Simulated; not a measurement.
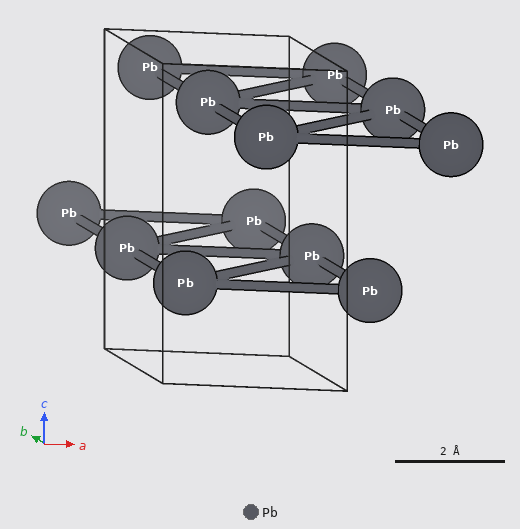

Fig. 1: The structure as given in the input (ball-and-stick view of the cell of the calculation, repeated 2 × 3 × 1, seen slightly off an axis).

# Run report: Pb, single-point calculation

- system: Pb (P6₃/mmc, 2 atoms in the cell)
- method: DFT LDA, scalar-relativistic, plane waves, PAW, no spin polarisation

The structure derives from a Materials Project entry. It belongs to a series of runs on one base structure; here: input drawn at random.

## The program's output
```
Engine: dft, x86_64-unknown-linux-gnu
Pseudopotentials: kind: paw
Pseudopotential: Pb, paw, valence charge 14, recommended cutoff 420 eV (normal), Pb.paw
Functional definition: SPW92
  exchange = slater_x
  correlation = pw_c
Crystal: 2 atoms, lattice volume = 62.596 Å³
Basis set: ecut = 420 eV, 1215 PW (Γ)
Bands: 18, of which v1, the nominal top of the filled ones, is band 14 counted from 1 (13 counted from 0)
Symmetry: 24 space group operations
Space group: P63/mmc (ITA 194), of the structure as read, at distance tolerance 4.0e-5 Å
k-points: 21 of 144
Non-local potential: Pb, projectors of the file, l = 0: 2, l = 1: 2, l = 2: 2, l = 3: 2
PAW form: soft (Blöchl's): semilocal exchange-correlation on the pseudo side does not see the compensation charge
PAW frozen core: Pb, regenerated for the run's functional, and the local potential with it (the file was generated under x = pbe(κ = 0.804, μ = 0.2195149727645171), c = pbe(β = 0.06672455060314922))
PAW one-centre angular grid: Pb, 590 points (default); XC on 64 Gauss nodes
Initial density: superposition of atomic densities (neutral atoms: chi_scale 0, normalization atom), corrected by the library's trained network
Initial wavefunctions: pseudopotential atomic-orbital guess
Functional: x = slater, c = lda
SCF iter   1: F=—  HF=-23204.561002 eV  |F-HF|=—  |Δ(HF+E_count)|=         —  Δρ=4.76e-3  dr2=8.09e-3  ethr=1.77e-3  ⟨swp⟩=5.6  Hψ=1648  notcnv=0
preconditioner: auto → Kerker (q_TF=auto, 2.386 Å⁻¹)  [metal: Δε(μ)=0.073 eV  Ē_g=16.547 eV  σ=0.272 eV  W_gap=0.22  n_scr=22 (ndim 8)  ℏωp=24.8 eV  f_vac=0.000  D(μ)=1.50/eV (n_scr^D=2)]
SCF iter   2: F=—  HF=-23204.557638 eV  |F-HF|=—  |Δ(HF+E_count)|=   3.36e-3  S|Δr|=    0.00e0  Δρ=2.62e-3  dr2=2.56e-3  ethr=2.89e-5  ⟨swp⟩=2.0  Hψ=600  notcnv=0
SCF iter   3: F=—  HF=-23204.556873 eV  |F-HF|=—  |Δ(HF+E_count)|=   7.64e-4  S|Δr|=    0.00e0  Δρ=4.50e-4  dr2=1.41e-4  ethr=9.15e-6  ⟨swp⟩=2.1  Hψ=614  notcnv=0
SCF iter   4: F=—  HF=-23204.556852 eV  |F-HF|=—  |Δ(HF+E_count)|=   2.09e-5  S|Δr|=    0.00e0  Δρ=2.40e-4  dr2=2.76e-5  ethr=5.04e-7  ⟨swp⟩=2.0  Hψ=666  notcnv=0
SCF iter   5: F=—  HF=-23204.556849 eV  |F-HF|=—  |Δ(HF+E_count)|=   3.51e-6  S|Δr|=    0.00e0  Δρ=6.41e-5  dr2=3.13e-6  ethr=9.86e-8  ⟨swp⟩=2.0  Hψ=592  notcnv=0
SCF iter   6: F=—  HF=-23204.556848 eV  |F-HF|=—  |Δ(HF+E_count)|=   2.54e-7  S|Δr|=    0.00e0  Δρ=1.71e-5  dr2=2.65e-7  ethr=1.12e-8  ⟨swp⟩=1.0  Hψ=376  notcnv=0
SCF iter   7: F=-23204.556848 eV  HF=-23204.556848 eV  |F-HF|=2.60e-9  |Δ(HF+E_count)|=   3.93e-8  S|Δr|=    0.00e0  Δρ=2.24e-6  dr2=5.90e-9  ethr=3.57e-10  ⟨swp⟩=6.0  Hψ=1520  notcnv=0
SCF 1 converged in 7 iterations: F = -23204.556848 eV  dr2 = 5.90e-9
  greatest PAW one-centre occupation: 0.979 electrons in one spin orbital (limit 2), on the Pb atom at site 1 (counted from 0), in its partial waves of l = 2
SCF converged after 7 iterations
Stability not checked: this state was not tested for a lower state beside it, because cold or Methfessel-Paxton smearing, or corrected tetrahedra, fill the levels in a way that the test cannot read (fill_not_monotonic; see scf.lower_state_search)
Free energy (F): -23204.556848 eV
Harris-Foulkes:  -23204.556848 eV  (|F-HF|=2.60e-9)
Internal energy: -23204.554484 eV  (E = F + TS)
E sigma→0 (E₀):  -23204.556257 eV
Entropy (-TS):   -0.002364 eV (-1.182 meV/atom)
Fermi energy:    10.198574 eV
--- Per-component energies (eV) ---
  E_band       = -94.167739
  E_kinetic    = 578.455695
  E_local      = -2083.255714  (includes V_loc(G=0)·N_el)
  E_nonlocal   = 707.198844
  E_hartree    = 821.536230
  E_xc         = -438.214546
  E_vxc        = -266.954567  (∫ρ·V_xc dr)
  E_paw        = -20204.714776  (= ΣΔE_a)
  E_vpaw       = -672.681892  (= ΣTr[D̂ρ^β])
  E_aug_tail   = 0.000091  (compensation charges beyond the density's cutoff)
  E_ewald      = -2585.404881
  E_core_change = -0.155427  (= ΣΔE_core)
  E_smearing   = -0.002364  (= −TS)
  E_closure    = 0.000000  (closes the sum)
  Σ components = -23204.556848   (vs F -23204.556848, Δ=0.00e0)
--- Forces (eV/Å), atoms counted from 1 ---
  atom   1  Pb     0.00000000    -0.00000000     0.00000000
  atom   2  Pb     0.00000000     0.00000000     0.00000000
  max |Σ_I F_I| component: 2.78e-17 eV/Å
--- Stress (GPa, compression-positive) ---
       -2.648747       0.000000       0.000000
        0.000000      -2.648747       0.000000
        0.000000       0.000000      -3.613695
  P = ⅓ Tr σ = -2.9704 GPa (-29.704 kbar)
--- Band table (eV; the first three rows and the last of 21) ---
  k-point 0: bands = ["-6.8474", "-6.8472", "-6.8127", "-6.8127", "-6.7976", "-6.7976", "-6.6985", "-6.6985", "-6.5806", "-6.5806", "-1.4564", "1.5081", "5.9996", "16.0772", "16.0772", "16.3245", "17.5916", "17.5916"]
  k-point 1: bands = ["-6.8453", "-6.8449", "-6.8174", "-6.8174", "-6.8044", "-6.8044", "-6.6744", "-6.6744", "-6.5933", "-6.5933", "-1.1928", "0.7348", "7.3546", "13.7067", "16.2752", "16.2752", "17.3494", "17.3494"]
  k-point 2: bands = ["-6.8428", "-6.8428", "-6.8158", "-6.8158", "-6.8158", "-6.8158", "-6.6290", "-6.6290", "-6.6290", "-6.6290", "-0.4178", "-0.4178", "10.2243", "10.2243", "16.7881", "16.7881", "16.7881", "16.7881"]
  k-point 20: bands = ["-6.8243", "-6.8243", "-6.7426", "-6.7426", "-6.6912", "-6.6912", "-6.6857", "-6.6857", "-6.5754", "-6.5754", "3.1230", "3.1230", "7.8836", "7.8836", "8.7012", "8.7012", "14.3884", "14.3884"]
```

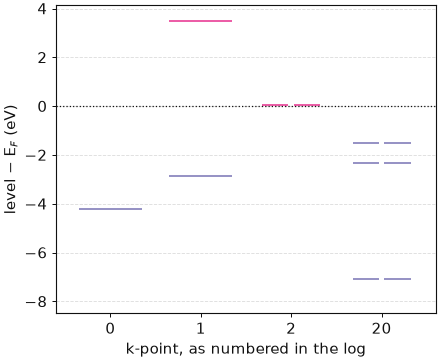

Fig. 2: Kohn–Sham levels near the Fermi level (dotted) at the few k-points that the log prints; levels within 0.02 eV of each other stand side by side. The system is metallic on the full mesh.

This output came from the following input.

## Input
```yaml
crystal:
  lattice:
    - [3.4715901269, 0.0, 0.0]
    - [-1.7357950634, 3.0064852414, 0.0]
    - [0.0, 0.0, 5.99738957]
  atoms:
    - { symbol: Pb, position: [0.3333333333, 0.6666666667, 0.25] }
    - { symbol: Pb, position: [0.6666666667, 0.3333333333, 0.75] }
basis:
  ecutwfc: 420
kpoints:
  mp_grid: { grid: [6, 6, 4] }
hamiltonian:
  xc: lda
scf:
  occupations: { method: methfessel_paxton, width: "0.02 Ry" }
output:
  forces: true
  stress: true
  eigenvalues: true
```

Launch command:
```bash
dft run input.yaml --threads 1 --pin off --max-ram 1331MiB --backend cpu --events-out ev --progress --plain --runs-dir out
```

## Results in brief

| quantity | value |
| --- | --- |
| outcome | converged |
| space group (tolerance 0.01 Å) | P6₃/mmc (194) |
| electrons treated | 28 |
| free energy | −23204.5568 eV |
| Fermi energy | 10.199 eV |
| gap on the k-point mesh | none (metallic) |
| pressure | −2.97 GPa |
| largest force (length of the vector) | under 0.001 eV/Å |
| hardware | 1 thread of an x86-64 CPU, shared host |
| wall time | 2.2 s |
| peak memory | 0.31 GiB |

## Notes

Spin–orbit coupling is left out, which matters for Pb.
